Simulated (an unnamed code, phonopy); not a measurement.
# Grüneisen parameters and expansion of BeS (F-43m), part 3 of 3

Wanted: mode Grüneisen parameters of BeS and a free-energy fit over volumes.

Measurements to reproduce:
- heat capacity C_P per formula unit 34.2 J/mol/K and bulk modulus 105 GPa near room temperature (given in “High-Throughput Prediction of Finite-Temperature Properties using the Quasi-Harmonic Approximation”, 2016, arXiv:1603.06924)

unnamed code; DFT PBE, scalar-relativistic, plane waves, PAW.

So far. Step 8 (A cell at another volume, V/V0 0.985): The run ends at a pressure of 1.45 GPa. Step 9 (Lattice dynamics at this volume, V/V0 0.985): No mode is imaginary beyond numerical noise at the solved wavevectors. The highest zone-centre mode (no LO–TO term) moved by +2.2 % for a volume change of -1.5 %.

The database entry behind the starting cell differs from later determinations by our own check (0.1 to 0.3 % short, probably kX units), so it need not match the best structure at ambient conditions.

## (10) A cell at another volume, V/V0 1.03

Symmetry fixes every atom, so a single point at the scaled cell gives the energy and pressure of this member.

The cell differs from the one that the last finished run ended in (a 3.431 → 3.482 Å, b 3.431 → 3.482 Å, c 3.431 → 3.482 Å).

input.yaml reads:

```yaml
crystal:
  lattice:
    - [0.0, 2.4621465662, 2.4621465662]
    - [2.4621465662, 0.0, 2.4621465662]
    - [2.4621465662, 2.4621465662, 0.0]
  atoms:
    - { symbol: Be, position: [0.0, 0.0, 0.0] }
    - { symbol: S, position: [0.25, 0.25, 0.25] }
kpoints:
  mp_grid: { grid: [8, 8, 8] }
hamiltonian:
  xc: pbe
scf:
  occupations: { method: fixed }
output:
  forces: true
  stress: true
  eigenvalues: true
```

Started as:

```
dft run input.yaml --threads 2 --pin off --max-ram 5120MiB --backend cpu --events-out ev --progress --plain --runs-dir out
```

Numbers of over 12 decimals in the logs are rounded to 6 here.

The log of the run:

```text
[...]
Crystal: 2 atoms, lattice volume = 29.852 Å³
Basis set: ecut = 420 eV, 561 PW (Γ), exchange–correlation on 48×48×48 points (8 copies of the dense FFT grid, shifted against one another)
Bands: 8, of which v1, the nominal top of the filled ones, is band 4 counted from 1 (3 counted from 0)
Symmetry: 24 space group operations
[...]
k-points: 29 of 512 (time reversal used)
[...]
Free energy (F): -996.958283 eV
[...]
Internal energy: -996.958283 eV  (E = F + TS)
E sigma→0 (E₀):  -996.958283 eV
Fermi energy:    4.827150 eV
[...]
--- Stress (GPa, compression-positive) ---
       -2.591266       0.000000      -0.000000
       -0.000000      -2.591266       0.000000
       -0.000000       0.000000      -2.591266
  P = ⅓ Tr σ = -2.5913 GPa (-25.913 kbar)
--- Band table (eV; the first three rows and the last of 29) ---
[...]
[key lines of the parts left out:]
SCF converged after 6 iterations
```

Wall time 0.58 s (2 threads of Arm Neoverse V2, shared host); peak memory 0.25 GiB; 0.86 s of CPU time.

The run ends at a pressure of -2.59 GPa.

## (11) Lattice dynamics at this volume, V/V0 1.03

Phonons at this volume give one point of F(V, T); meshes stay fixed along the series.

input.yaml, the sections that differ from step 10:

```yaml
output:
  eigenvalues: true
phonons:
  method: dfpt
  dielectric: true
  rigid_motions: translations
  qmesh: [4, 4, 4]
  temperatures: { t_max: 1000, t_step: 50 }
  qpath:
    path:
      - [[0.0, 0.0, 0.0], [-0.5, -0.5, 0.0], [-0.375, -0.375, 0.25]]
      - [[-0.375, 0.0, 0.375], [0.0, 0.0, 0.0], [0.0, 0.0, 0.5], [-0.5, -0.25, 0.25], [-0.5, -0.5, 0.0]]
    npoints: 10
# crystal, kpoints, hamiltonian, scf: as in step 10
```

The log of the run:

```text
[...]
Crystal: 2 atoms, lattice volume = 29.852 Å³
Basis set: ecut = 420 eV, 561 PW (Γ), exchange–correlation on 48×48×48 points (8 copies of the dense FFT grid, shifted against one another)
Bands: 8, of which v1, the nominal top of the filled ones, is band 4 counted from 1 (3 counted from 0)
Symmetry: 24 space group operations
k-points: 95 of 512 (irreducible under 4 space group operations, time reversal used)
[...]
optical modes at Γ + LO–TO along q̂ = [0.0000, 1.0000, 0.0000]:
      ω (cm⁻¹)  modes    IR ((D/Å)²/amu)
        533.81      2            17.9467
        638.95      1             8.9733
  optical modes at Γ + LO–TO along q̂ = [0.0000, 0.0000, 1.0000]:
      ω (cm⁻¹)  modes    IR ((D/Å)²/amu)
        533.81      2            17.9467
        638.95      1             8.9733
--- Phonons (arbitrary-q DFPT): 8 irreducible q on the 4×4×4 mesh ---
[...]
interpolated dispersion: 63 rows × 6 modes
[...]
[key lines of the parts left out:]
SCF converged after 7 iterations
Free energy (F): -996.958283 eV
Fermi energy:    4.827180 eV
```

Run time: 44 s. Hardware: 2 threads; peak memory 0.6 GiB.

No mode is imaginary beyond numerical noise at the solved wavevectors. The highest zone-centre mode (no LO–TO term) moved by -4.3 % for a volume change of +3.0 %.

## (12) A cell at another volume, V/V0 0.97

Symmetry fixes every atom, so a single point at the scaled cell gives the energy and pressure of this member.

The cell differs from the one that the last finished run ended in (a 3.482 → 3.413 Å, b 3.482 → 3.413 Å, c 3.482 → 3.413 Å).

input.yaml, the sections that differ from step 11:

```yaml
crystal:
  lattice:
    - [0.0, 2.4133783096, 2.4133783096]
    - [2.4133783096, 0.0, 2.4133783096]
    - [2.4133783096, 2.4133783096, 0.0]
  atoms:
    - { symbol: Be, position: [0.0, 0.0, 0.0] }
    - { symbol: S, position: [0.25, 0.25, 0.25] }
output:
  forces: true
  stress: true
  eigenvalues: true
# kpoints, hamiltonian, scf: as in step 11
# phonons: removed
```

The log of the run:

```text
[...]
Crystal: 2 atoms, lattice volume = 28.113 Å³
Basis set: ecut = 420 eV, 537 PW (Γ), exchange–correlation on 48×48×48 points (8 copies of the dense FFT grid, shifted against one another)
Bands: 8, of which v1, the nominal top of the filled ones, is band 4 counted from 1 (3 counted from 0)
Symmetry: 24 space group operations
[...]
k-points: 29 of 512 (time reversal used)
[...]
Free energy (F): -996.957480 eV
[...]
Internal energy: -996.957480 eV  (E = F + TS)
E sigma→0 (E₀):  -996.957480 eV
Fermi energy:    5.507029 eV
[...]
--- Stress (GPa, compression-positive) ---
        3.007344      -0.000000      -0.000000
       -0.000000       3.007344       0.000000
       -0.000000       0.000000       3.007344
  P = ⅓ Tr σ = 3.0073 GPa (30.073 kbar)
--- Band table (eV; the first three rows and the last of 29) ---
[...]
[key lines of the parts left out:]
SCF converged after 6 iterations
```

Elapsed: 0.57 s, on 2 threads; peak memory 0.25 GiB; 0.83 s of CPU time.

The run ends at a pressure of 3.01 GPa.

## (13) Lattice dynamics at this volume, V/V0 0.97

Phonons at this volume give one point of F(V, T); meshes stay fixed along the series.

input.yaml, the sections that differ from step 12:

```yaml
output:
  eigenvalues: true
phonons:
  method: dfpt
  dielectric: true
  rigid_motions: translations
  qmesh: [4, 4, 4]
  temperatures: { t_max: 1000, t_step: 50 }
  qpath:
    path:
      - [[0.0, 0.0, 0.0], [-0.5, -0.5, 0.0], [-0.375, -0.375, 0.25]]
      - [[-0.375, 0.0, 0.375], [0.0, 0.0, 0.0], [0.0, 0.0, 0.5], [-0.5, -0.25, 0.25], [-0.5, -0.5, 0.0]]
    npoints: 10
# crystal, kpoints, hamiltonian, scf: as in step 12
```

The log of the run:

```text
[...]
Crystal: 2 atoms, lattice volume = 28.113 Å³
Basis set: ecut = 420 eV, 537 PW (Γ), exchange–correlation on 48×48×48 points (8 copies of the dense FFT grid, shifted against one another)
Bands: 8, of which v1, the nominal top of the filled ones, is band 4 counted from 1 (3 counted from 0)
Symmetry: 24 space group operations
k-points: 95 of 512 (irreducible under 4 space group operations, time reversal used)
[...]
optical modes at Γ + LO–TO along q̂ = [0.0000, 1.0000, 0.0000]:
      ω (cm⁻¹)  modes    IR ((D/Å)²/amu)
        583.05      2            16.4714
        676.69      1             8.2357
  optical modes at Γ + LO–TO along q̂ = [0.0000, 0.0000, 1.0000]:
      ω (cm⁻¹)  modes    IR ((D/Å)²/amu)
        583.05      2            16.4714
        676.69      1             8.2357
--- Phonons (arbitrary-q DFPT): 8 irreducible q on the 4×4×4 mesh ---
[...]
interpolated dispersion: 63 rows × 6 modes
[...]
[key lines of the parts left out:]
SCF converged after 8 iterations
Free energy (F): -996.957480 eV
Fermi energy:    5.507060 eV
```

Elapsed: 45 s, on 2 threads; peak memory 0.57 GiB.

LO-TO term included. Phonon branches along the path, in cm⁻¹:

| point | branch 1 | branch 2 | branch 3 | branch 4 | branch 5 | branch 6 |
| --- | --- | --- | --- | --- | --- | --- |
| Γ | 0 | 0 | 0 | 583 | 583 | 677 |
| X | 232 | 232 | 380 | 530 | 530 | 669 |
| U | 222 | 296 | 351 | 537 | 537 | 622 |
| jump to K | 222 | 296 | 351 | 537 | 537 | 622 |
| Γ | 0 | 0 | 0 | 583 | 583 | 677 |
| L | 164 | 164 | 378 | 565 | 565 | 624 |
| W | 274 | 284 | 338 | 538 | 560 | 587 |
| X | 232 | 232 | 380 | 530 | 530 | 669 |

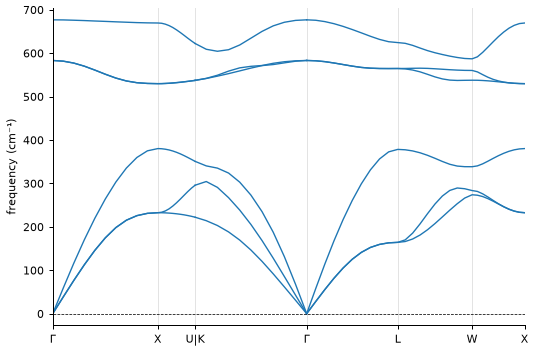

Phonon branches along the path.

No mode is imaginary beyond numerical noise at the solved wavevectors. The highest zone-centre mode (no LO–TO term) moved by +4.5 % for a volume change of -3.0 %.

## (14) A cell at another volume, V/V0 1.05

Symmetry fixes every atom, so a single point at the scaled cell gives the energy and pressure of this member.

The cell differs from the one that the last finished run ended in (a 3.413 → 3.504 Å, b 3.413 → 3.504 Å, c 3.413 → 3.504 Å).

input.yaml, the sections that differ from step 13:

```yaml
crystal:
  lattice:
    - [0.0, 2.4779807414, 2.4779807414]
    - [2.4779807414, 0.0, 2.4779807414]
    - [2.4779807414, 2.4779807414, 0.0]
  atoms:
    - { symbol: Be, position: [0.0, 0.0, 0.0] }
    - { symbol: S, position: [0.25, 0.25, 0.25] }
output:
  forces: true
  stress: true
  eigenvalues: true
# kpoints, hamiltonian, scf: as in step 13
# phonons: removed
```

The log of the run:

```text
[...]
Crystal: 2 atoms, lattice volume = 30.432 Å³
Basis set: ecut = 420 eV, 609 PW (Γ), exchange–correlation on 48×48×48 points (8 copies of the dense FFT grid, shifted against one another)
Bands: 8, of which v1, the nominal top of the filled ones, is band 4 counted from 1 (3 counted from 0)
Symmetry: 24 space group operations
[...]
k-points: 29 of 512 (time reversal used)
[...]
Free energy (F): -996.946081 eV
[...]
Internal energy: -996.946081 eV  (E = F + TS)
E sigma→0 (E₀):  -996.946081 eV
Fermi energy:    4.618088 eV
[...]
--- Stress (GPa, compression-positive) ---
       -4.127335      -0.000000       0.000000
        0.000000      -4.127335       0.000000
       -0.000000       0.000000      -4.127335
  P = ⅓ Tr σ = -4.1273 GPa (-41.273 kbar)
--- Band table (eV; the first three rows and the last of 29) ---
[...]
[key lines of the parts left out:]
SCF converged after 6 iterations
```

Elapsed: 0.65 s, on 2 threads; peak memory 0.26 GiB; 0.89 s of CPU time.

The run ends at a pressure of -4.13 GPa.

## (15) Phonons, V/V0 1.05

Phonons at this volume give one point of F(V, T); meshes stay fixed along the series.

input.yaml, the sections that differ from step 14:

```yaml
output:
  eigenvalues: true
phonons:
  method: dfpt
  dielectric: true
  rigid_motions: translations
  qmesh: [4, 4, 4]
  temperatures: { t_max: 1000, t_step: 50 }
  qpath:
    path:
      - [[0.0, 0.0, 0.0], [-0.5, -0.5, 0.0], [-0.375, -0.375, 0.25]]
      - [[-0.375, 0.0, 0.375], [0.0, 0.0, 0.0], [0.0, 0.0, 0.5], [-0.5, -0.25, 0.25], [-0.5, -0.5, 0.0]]
    npoints: 10
# crystal, kpoints, hamiltonian, scf: as in step 14
```

The log of the run:

```text
[...]
Crystal: 2 atoms, lattice volume = 30.432 Å³
Basis set: ecut = 420 eV, 609 PW (Γ), exchange–correlation on 48×48×48 points (8 copies of the dense FFT grid, shifted against one another)
Bands: 8, of which v1, the nominal top of the filled ones, is band 4 counted from 1 (3 counted from 0)
Symmetry: 24 space group operations
k-points: 95 of 512 (irreducible under 4 space group operations, time reversal used)
[...]
optical modes at Γ + LO–TO along q̂ = [0.0000, 1.0000, 0.0000]:
      ω (cm⁻¹)  modes    IR ((D/Å)²/amu)
        518.45      2            18.4162
        627.33      1             9.2081
  optical modes at Γ + LO–TO along q̂ = [0.0000, 0.0000, 1.0000]:
      ω (cm⁻¹)  modes    IR ((D/Å)²/amu)
        518.45      2            18.4162
        627.33      1             9.2081
--- Phonons (arbitrary-q DFPT): 8 irreducible q on the 4×4×4 mesh ---
[...]
interpolated dispersion: 63 rows × 6 modes
[...]
[key lines of the parts left out:]
SCF converged after 8 iterations
Free energy (F): -996.946081 eV
Fermi energy:    4.618203 eV
```

Wall time 48 s (2 threads); peak memory 0.59 GiB; 88 s of CPU time.

No mode is imaginary beyond numerical noise at the solved wavevectors. The highest zone-centre mode (no LO–TO term) moved by -7.1 % for a volume change of +5.0 %.

## (16) Mode Grüneisen parameters

This step: DFT PBE, scalar-relativistic, plane waves, PAW (phonopy 4.10.0).

This step gave:

```
share of modes with a negative Grüneisen parameter : 0.079
```

Mean Grüneisen, by row:

| T (K) | heat-capacity-weighted mean | root mean square |
| --- | --- | --- |
| 50 | 0.263 | 0.409 |
| 100 | 0.4 | 0.621 |
| 200 | 0.736 | 0.983 |
| 300 | 0.862 | 1.091 |
| 500 | 0.935 | 1.148 |
| 800 | 0.961 | 1.167 |

Table of mean mode Grueneisen parameter by wavenumber:

| wavenumber (cm⁻¹) | mean mode Grueneisen parameter |
| --- | --- |
| 11 | - |
| 55 | 0.401 |
| 99 | 0.361 |
| 164 | 0.151 |
| 208 | 0.166 |
| 252 | 0.358 |
| 296 | 0.622 |
| 362 | 0.969 |
| 406 | - |
| 449 | - |
| 493 | 1.95 |
| 559 | 1.48 |
| 603 | 1.07 |
| 647 | 0.978 |

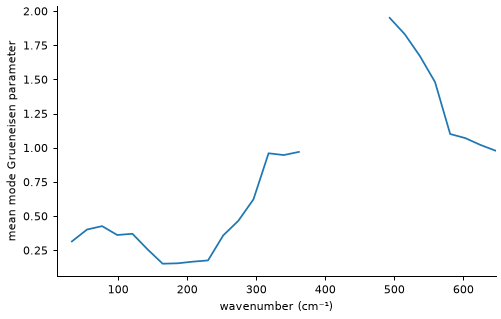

Mean mode Grueneisen parameter, plotted against wavenumber.

Volume series, by row:

| V/V0 | V (Å³/atom) | pressure (GPa) | E - E0 (meV/atom) | gap (eV) | zero-point energy (meV/atom) | lowest on the path (cm⁻¹) | highest at Gamma without the LO-TO term (cm⁻¹) |
| --- | --- | --- | --- | --- | --- | --- | --- |
| 0.97 | 14.06 | 3.007 | 3.991 | 3.077 | 76.76 | 0 | 583 |
| 0.985 | 14.27 | 1.453 | 0.977 | 3.112 | 75.39 | 0 | 570.3 |
| 1 | 14.49 | 0.007 | 0 | 3.145 | 74.05 | 0 | 557.8 |
| 1.015 | 14.71 | -1.339 | 0.914 | 3.177 | 72.74 | 0 | 545.7 |
| 1.03 | 14.93 | -2.591 | 3.589 | 3.207 | 71.46 | 0 | 533.8 |
| 1.05 | 15.22 | -4.127 | 9.69 | 3.245 | 69.78 | 0 | 518.5 |

Optical frequency at Gamma without the LO-TO term, mode 4 against V/V0:

| V/V0 | optical frequency at Gamma without the LO-TO term, mode 4 (cm⁻¹) |
| --- | --- |
| 0.9700 | 583 |
| 0.9850 | 570 |
| 1.0000 | 558 |
| 1.0150 | 546 |
| 1.0300 | 534 |
| 1.0500 | 518 |

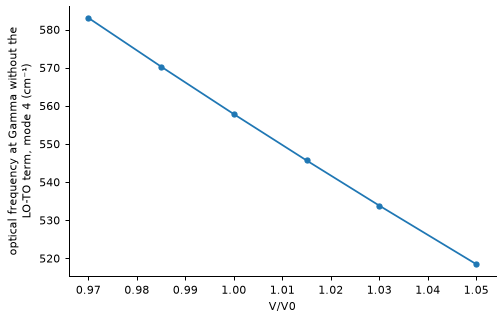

Optical frequency at Gamma without the LO-TO term, mode 4 against V/V0.

Grüneisen at points, by row:

| point | branch | frequency (cm⁻¹) | mode Grüneisen parameter |
| --- | --- | --- | --- |
| Γ | 4 | 557.8 | 1.47 |
| Γ | 6 | 657.2 | 0.96 |
| X | 1 | 234.3 | -0.21 |
| X | 3 | 368.1 | 1.06 |
| X | 4 | 499.4 | 1.99 |
| X | 6 | 650.2 | 0.96 |
| U | 1 | 223.2 | -0.12 |
| U | 2 | 294.4 | 0.18 |
| U | 3 | 339.6 | 1.07 |
| U | 4 | 507.7 | 1.9 |
| U | 5 | 508 | 1.89 |
| U | 6 | 602 | 1.08 |
| K | 1 | 223.2 | -0.12 |
| K | 2 | 294.4 | 0.18 |
| K | 3 | 339.6 | 1.07 |
| K | 4 | 507.7 | 1.9 |
| K | 5 | 508 | 1.89 |
| K | 6 | 602 | 1.08 |
| L | 1 | 165.6 | -0.24 |
| L | 3 | 367.6 | 0.97 |
| L | 4 | 537 | 1.67 |
| L | 6 | 603.8 | 1.09 |
| W | 1 | 272.5 | 0.19 |
| W | 2 | 282.3 | 0.16 |
| W | 3 | 327.6 | 1.07 |
| W | 4 | 507.5 | 1.94 |
| W | 5 | 530.7 | 1.8 |
| W | 6 | 567.7 | 1.09 |

## (17) Quasi-harmonic fit by phonopy

Numbers from this step:

| Quantity | Value |
| --- | --- |
| volume expansion coefficient at 300 K | 20.73 1e-6/K |
| isothermal bulk modulus at 300 K | 88.97 GPa |
| C_P at 300 K | 18.50 J/mol-atom/K |
| Grüneisen parameter at 300 K | 0.886 |

Energy (each curve on its own zero) against volume; values in meV/atom:

| volume (Å³/atom) | static | F at 0 K | F at 300 K | F at 900 K |
| --- | --- | --- | --- | --- |
| 14.056 | 3.99 | 7.38 | 8.16 | 13.2 |
| 14.274 | 0.98 | 3 | 3.5 | 6.58 |
| 14.491 | 0 | 0.69 | 0.88 | 2.02 |
| 14.709 | 0.91 | 0.29 | 0.17 | -0.66 |
| 14.926 | 3.59 | 1.68 | 1.24 | -1.6 |
| 15.216 | 9.69 | 6.11 | 5.2 | -0.35 |

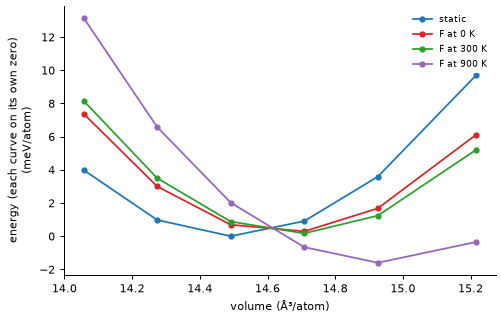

Energy (each curve on its own zero), plotted against volume.

Phonopy-qha, vinet fit of F(V) at each temperature; no electronic free energy. Qha vinet, by row:

| T (K) | fitted volume (Å³/atom) | alpha_V (1e-6/K) | B_T (GPa) | C_P (J/mol-atom/K) | Grueneisen |
| --- | --- | --- | --- | --- | --- |
| 100 | 14.65 | 3.09 | 90.53 | 5.523 | 0.4439 |
| 150 | 14.65 | 7.92 | 90.31 | 9.986 | 0.6303 |
| 200 | 14.66 | 13.11 | 89.94 | 13.69 | 0.7606 |
| 250 | 14.67 | 17.43 | 89.49 | 16.48 | 0.8385 |
| 300 | 14.68 | 20.73 | 88.97 | 18.5 | 0.8861 |
| 350 | 14.7 | 23.21 | 88.42 | 19.97 | 0.9167 |
| 400 | 14.72 | 25.11 | 87.85 | 21.05 | 0.9378 |
| 450 | 14.74 | 26.6 | 87.27 | 21.87 | 0.953 |
| 500 | 14.76 | 27.79 | 86.68 | 22.5 | 0.9647 |
| 550 | 14.78 | 28.78 | 86.07 | 22.99 | 0.9739 |
| 600 | 14.8 | 29.62 | 85.46 | 23.39 | 0.9815 |
| 650 | 14.82 | 30.35 | 84.85 | 23.72 | 0.9879 |
| 700 | 14.85 | 30.99 | 84.23 | 24 | 0.9936 |
| 750 | 14.87 | 31.58 | 83.61 | 24.24 | 0.9987 |
| 800 | 14.89 | 32.12 | 82.98 | 24.44 | 1.003 |
| 850 | 14.92 | 32.63 | 82.35 | 24.62 | 1.008 |

Volume expansion coefficient, phonopy-qha, Vinet against temperature:

| temperature (K) | volume expansion coefficient, phonopy-qha, Vinet (1e-6/K) |
| --- | --- |
| 75 | 1.47 |
| 125 | 5.33 |
| 175 | 10.6 |
| 225 | 15.4 |
| 275 | 19.2 |
| 300 | 20.7 |
| 350 | 23.2 |
| 400 | 25.1 |
| 450 | 26.6 |
| 500 | 27.8 |
| 550 | 28.8 |
| 600 | 29.6 |
| 650 | 30.4 |
| 675 | 30.7 |
| 725 | 31.3 |
| 775 | 31.9 |
| 825 | 32.4 |
| 875 | 32.9 |

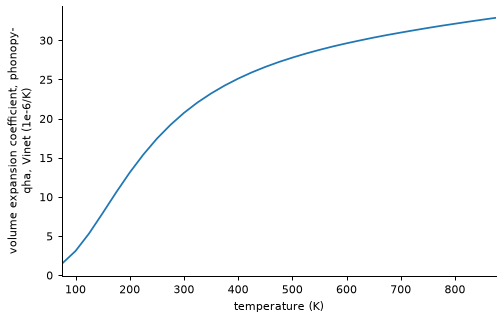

Volume expansion coefficient, phonopy-qha, Vinet, plotted against temperature.

The fit gives a volume expansion of 20.7 × 10⁻⁶/K at 300 K.

## (18) Summary of results

| Property | Result |
| --- | --- |
| volume expansion coefficient at 300 K | 20.73 1e-6/K |
| isothermal bulk modulus at 300 K | 88.97 GPa |
| C_P at 300 K | 18.50 J/mol-atom/K |
| Grüneisen parameter at 300 K | 0.886 |
| mean mode Grüneisen parameter at 300 K | 0.862 |

Near room temperature BeS expands by 20.7 × 10⁻⁶/K in volume by PBE, with C_P = 18.5 J/(mol K) per mole of atoms and B_T = 89.0 GPa. C_P at room temperature is 74 % of the classical 3R an atom, so the stiffest modes are still partly frozen out. A measured bulk modulus near room temperature is 105 GPa (arXiv:1603.06924); the calculated 89.0 GPa differs by -15 %. The table does not say whether its value is isothermal or adiabatic. A measured heat capacity per formula unit near room temperature is 34.2 J/mol/K (arXiv:1603.06924); the calculated 37.0 J/mol/K differs by +8 %. The heat-capacity-weighted Grüneisen parameter goes from 0.263 at 50 K to 0.961 at 800 K; 8 % of the modes stiffen on expansion. Weighting γ by the density of states and each mode's heat capacity at 300 K, modes below 220 cm⁻¹ give about 6 % of the sum of γC that drives the expansion, those up to 440 cm⁻¹ 24 % and the rest 70 %. Among the labelled points γ is largest for branch 4 at X (499 cm⁻¹, 2.0) and most negative for branch 1 at L (166 cm⁻¹, -0.24). The interpolation has no quadrupole term, so branches near the zone centre are less sure, since this crystal has sites that are not centres of inversion.

[Logs are printed without paths, hosts, clocks, repeated set-up lines and the standing remarks that a program may print on its own settings, such as how far it seeks lower states.]

[Hosts, paths, dates, database ids (printed as entryN), source tags and the programs' standing remarks are cut or masked in the printed files.]

[A step with changed settings may run another functional than the one named; its input shows which.]

[Of the runs on displaced cells, only some may be shown.]
